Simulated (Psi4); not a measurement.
# C4H8 (SMILES C/C=C\C): wB97X/6-31G(d) (spherical functions)

What is the vertical ionisation energy of C4H8 at wB97X/6-31G* (spherical functions)? 

Program for the calculation: Psi4 1.11.

1 further run of the same task is left out (set aside as unsound or not needed). Runs told in other sessions of the task aren't counted.

**The experiment to reproduce.**

NIST CCCBDB quotes, for the gas: dipole moment 0.26 D.

How close the calculation comes is told below.

## Step 1: Starting point

The species is C4H8 (12 atoms), meant as a singlet with charge 0. SMILES: `C/C=C\C`. Geometry: relaxed at PBE0-D4/def2-TZVP.

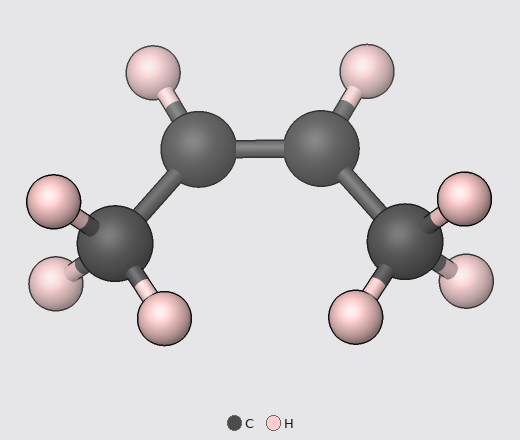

The structure, seen from a chosen angle (carbon dark grey, hydrogen pink).

## Step 2: The energy at wB97X/6-31G(d) (spherical functions)

File input.json:

```json
{
 "schema_name": "qcschema_input",
 "schema_version": 1,
 "molecule": {
  "schema_name": "qcschema_molecule",
  "schema_version": 2,
  "symbols": ["C", "C", "C", "C", "H", "H", "H", "H", "H", "H", "H", "H"],
  "geometry": [-1.9312812, 2.38067697, -0.19290324, -1.27467696, 0.18441837, 1.44541372, 0.52099749, -1.53241671, 1.06212057, 2.32050809, -1.68484202, -1.10057649, -3.90118841, 2.26706664, -0.8149066, -1.7470896, 4.15575341, 0.85372157, -0.74562924, 2.51203183, -1.87209498, -2.4136149, -0.01260447, 3.14552472, 0.72223443, -3.01135417, 2.47586248, 2.1162098, -3.48631793, -2.09733144, 2.05670232, -0.17094463, -2.47229089, 4.27684706, -1.6014862, -0.43255831],
  "molecular_charge": 0,
  "molecular_multiplicity": 1,
  "fix_symmetry": "c1",
  "fix_com": true,
  "fix_orientation": true
 },
 "driver": "energy",
 "model": {
  "method": "wb97x",
  "basis": "6-31G*"
 },
 "keywords": {
  "puream": true,
  "e_convergence": 1e-09,
  "d_convergence": 1e-08,
  "scf_type": "pk",
  "dft_radial_points": 99,
  "dft_spherical_points": 590
 }
}
```

Run with:

```console
$ psi4 --qcschema input.json -n 1 --memory 2200MB
```

stdout:

```text
[...]
  Running in c1 symmetry.
[...]
  Nuclear repulsion =  117.996749242944063
[...]
  Multiplicity = 1
[...]
  Nalpha       = 16
  Nbeta        = 16
[...]
    Number of basis functions: 72
[...]
   @RKS iter   1:  -157.01967803223855   -6.69767e-01   7.12704e-03 ADIIS/DIIS
[...]
   @RKS iter  10:  -157.17250454052271   -1.96110e-12   4.16875e-09 DIIS
[...]
    Orbital Energies [Eh]
    ---------------------
    Doubly Occupied:
       1A    -10.254696     2A    -10.253919     3A    -10.249694
       4A    -10.249667     5A     -0.924631     6A     -0.848131
       7A     -0.775285     8A     -0.636673     9A     -0.588390
      10A     -0.523772    11A     -0.517536    12A     -0.503749
      13A     -0.484995    14A     -0.459408    15A     -0.427076
      16A     -0.331425
[...]
  @RKS Final Energy:  -157.17250454052271
   => Energetics <=
    Nuclear Repulsion Energy =            117.9967492429440625
    One-Electron Energy =                -443.2655211383797678
    Two-Electron Energy =                 184.8509143823321494
    DFT Exchange-Correlation Energy =     -16.7546470274191606
    Empirical Dispersion Energy =           0.0000000000000000
    VV10 Nonlocal Energy =                  0.0000000000000000
    Total Energy =                       -157.1725045405227092
[...]
 Multipole Moments:
 ------------------------------------------------------------------------------------
     Multipole            Electronic (a.u.)      Nuclear  (a.u.)        Total (a.u.)
 ------------------------------------------------------------------------------------
 L = 1.  Multiply by 2.5417464519 to convert [e a0] to [Debye]
 Dipole X            :          1.8376207           -1.8222440            0.0153767
 Dipole Y            :          3.2885425           -3.2608359            0.0277066
 Dipole Z            :         -6.1223207            6.0702539           -0.0520668
 Magnitude           :                                                    0.0609512
[...]
```

The result, in JSON:

```text
{
 "driver": "energy",
 "model": {
  "method": "wb97x",
  "basis": "6-31G*"
 },
 "success": true,
 "return_result": -157.1725045405227,
 "properties": {
  "calcinfo_nbasis": 72,
  "calcinfo_nmo": 72,
  "calcinfo_nalpha": 16,
  "calcinfo_nbeta": 16,
  "calcinfo_natom": 12,
  "nuclear_repulsion_energy": 117.99674924294406,
  "return_energy": -157.1725045405227,
  "scf_one_electron_energy": -443.26552113837977,
  "scf_two_electron_energy": 184.85091438233215,
  "scf_xc_energy": -16.75464702741916,
  "scf_dipole_moment": [0.015376704072487257, 0.027706621153347655, -0.05206681643431654],
  "scf_total_energy": -157.1725045405227,
  "scf_iterations": 10
 }
}
```

Run time: 11 s. Hardware: 1 thread of AMD EPYC 9R45 (Zen 5), shared host; peak memory 1.5 GiB.

## Step 3: The doublet cation: energy and gradient at U-wB97X/6-31G(d) (spherical functions)

File c4h8.py:

```python
import psi4

psi4.set_memory('2200 MB')
psi4.set_num_threads(1)
psi4.core.set_output_file('output.dat', False)

mol = psi4.geometry("""
1 2
C
C 1 1.491
C 2 1.330213 1 127.60258
C 3 1.490997 2 127.60539 1 -0.00738
H 1 1.094813 2 110.72591 3 120.93134
H 1 1.094802 5 106.49782 2 -120.44337
H 1 1.089991 6 107.84562 5 115.54079
H 2 1.08789 3 117.15469 4 179.97503
H 3 1.087896 2 117.15483 8 0.01512
H 4 1.094844 3 110.72179 9 58.95543
H 4 1.090038 10 107.84637 3 -124.01366
H 4 1.094829 11 107.8486 10 114.65285
symmetry c1
""")

psi4.set_options({
    'basis': '6-31G*',
    'reference': 'uks',
    'puream': True,
    'e_convergence': 1e-09,
    'd_convergence': 1e-08,
    'scf_type': 'pk',
    'dft_radial_points': 99,
    'dft_spherical_points': 590,
    'maxiter': 100,
})

e_tot, wfn = psi4.gradient('wb97x', return_wfn=True)
psi4.oeprop(wfn, 'DIPOLE', 'MAYER_INDICES', 'QUADRUPOLE')
print('gradient / Eh bohr^-1')
print(e_tot.np.round(6))
print(f'energy = {wfn.energy():.10f} Eh')
```

Run with:

```console
$ python c4h8.py
```

output.dat:

```text
[...]
  Running in c1 symmetry.
[...]
  Nuclear repulsion =  117.996742388638680
[...]
  Multiplicity = 2
[...]
  Nalpha       = 16
  Nbeta        = 15
[...]
    Number of basis functions: 72
[...]
   @UKS iter   1:  -156.76490897858977   -4.14999e-01   5.01648e-03 DIIS/ADIIS
[...]
   @UKS iter  12:  -156.84175999386540   -3.95062e-12   4.76521e-09 DIIS
[...]
   @S^2 Observed:                7.524198723E-01
[...]
    Orbital Energies [Eh]
    ---------------------
    Alpha Occupied:
       1A    -10.566058     2A    -10.565269     3A    -10.470709
       4A    -10.470681     5A     -1.217170     6A     -1.088543
       7A     -1.029361     8A     -0.889057     9A     -0.853276
      10A     -0.770553    11A     -0.769436    12A     -0.727560
      13A     -0.711857    14A     -0.700694    15A     -0.670999
      16A     -0.624612
    Alpha Virtual:
      17A     -0.162369    18A     -0.005633    19A      0.015445
      20A      0.058757    21A      0.073713    22A      0.073768
      23A      0.080129    24A      0.087350    25A      0.099439
[...]
  @UKS Final Energy:  -156.84175999386540
   => Energetics <=
    Nuclear Repulsion Energy =            117.9967423886386797
    One-Electron Energy =                -435.2545456196515943
    Two-Electron Energy =                 177.0198467446390396
    DFT Exchange-Correlation Energy =     -16.6038035074915129
    Empirical Dispersion Energy =           0.0000000000000000
    VV10 Nonlocal Energy =                  0.0000000000000000
    Total Energy =                       -156.8417599938653950
  UHF NO Occupations:
  HONO-2 :   14  A 1.9996982
  HONO-1 :   15  A 1.9996767
[...]
  -Total Gradient:
     Atom            X                  Y                   Z
    ------   -----------------  -----------------  -----------------
       1       -0.000097082871     0.016432478776    -0.012984499695
       2        0.000018321024    -0.078616078416     0.075375114809
       3        0.000052905616     0.092949341709    -0.056775904897
       4       -0.000032824579    -0.016733776291     0.012593189854
       5        0.002012754969    -0.006002869744    -0.001638015162
       6       -0.001962087003    -0.006015630297    -0.001639694748
       7        0.000018132898     0.000645243280     0.000493390282
       8       -0.000002508051    -0.002374084966    -0.001093729817
       9       -0.000018550699    -0.000453487336    -0.002570797456
      10        0.001974583763    -0.000060728342    -0.006218980961
      11        0.000000519831     0.000310245143     0.000717339556
      12       -0.001966310063    -0.000052761719    -0.006221243990
[...]
 Multipole Moments:
 ------------------------------------------------------------------------------------
     Multipole            Electronic (a.u.)      Nuclear  (a.u.)        Total (a.u.)
 ------------------------------------------------------------------------------------
 L = 1.  Multiply by 2.5417464519 to convert [e a0] to [Debye]
 Dipole X            :          0.0004865           -0.0010805           -0.0005940
 Dipole Y            :          1.3603987           -1.1084083            0.2519904
 Dipole Z            :          1.7662475           -1.4390428            0.3272047
 Magnitude           :                                                    0.4129920
 L = 2.  Multiply by 1.3450342976 to convert [e a0^2] to [Debye ang]
 Quadrupole XX       :        -27.9446855           10.9920135          -16.9526720
 Quadrupole XY       :         -0.0064439            0.0064413           -0.0000026
[...]
```

On the terminal:

```text
gradient / Eh bohr^-1
[[-9.7000e-05  1.6432e-02 -1.2984e-02]
 [ 1.8000e-05 -7.8616e-02  7.5375e-02]
 [ 5.3000e-05  9.2949e-02 -5.6776e-02]
 [-3.3000e-05 -1.6734e-02  1.2593e-02]
 [ 2.0130e-03 -6.0030e-03 -1.6380e-03]
 [-1.9620e-03 -6.0160e-03 -1.6400e-03]
 [ 1.8000e-05  6.4500e-04  4.9300e-04]
 [-3.0000e-06 -2.3740e-03 -1.0940e-03]
 [-1.9000e-05 -4.5300e-04 -2.5710e-03]
 [ 1.9750e-03 -6.1000e-05 -6.2190e-03]
 [ 1.0000e-06  3.1000e-04  7.1700e-04]
 [-1.9660e-03 -5.3000e-05 -6.2210e-03]]
energy = -156.8417599939 Eh
```

Run time: 23 s. Hardware: 1 thread of AMD EPYC 9R45 (Zen 5), shared host; peak memory 1.5 GiB.

## Step 4: What came out

At wB97X/6-31G* (spherical functions):

| quantity | value |
| --- | --- |
| singlet C4H8: total energy | -157.17250 Eh |
| singlet C4H8: dipole moment | 0.15 D |
| singlet C4H8: HOMO energy | -9.02 eV |
| singlet C4H8: LUMO energy | 3.54 eV |
| singlet C4H8: HOMO–LUMO gap | 12.56 eV |
| doublet cation: total energy | -156.84176 Eh |
| doublet cation: HOMO energy (highest over α and β) | -17.00 eV |
| doublet cation: LUMO energy (lowest over α and β) | -8.97 eV |
| doublet cation: ⟨S²⟩ | 0.752 |
| doublet cation: largest force on an atom | 5.601 eV/Å |
| vertical ionisation energy (to the doublet cation) | 9.000 eV |

In words: The vertical ionisation energy comes to 9.00 eV (208 kcal/mol). −ε(HOMO) before ionisation, 9.02 eV, is 0.02 eV above this ionisation energy. At wB97X/6-31G*: The measured dipole moment is 0.26 D (NIST CCCBDB); the computed value is 0.11 D (40 %) too low.
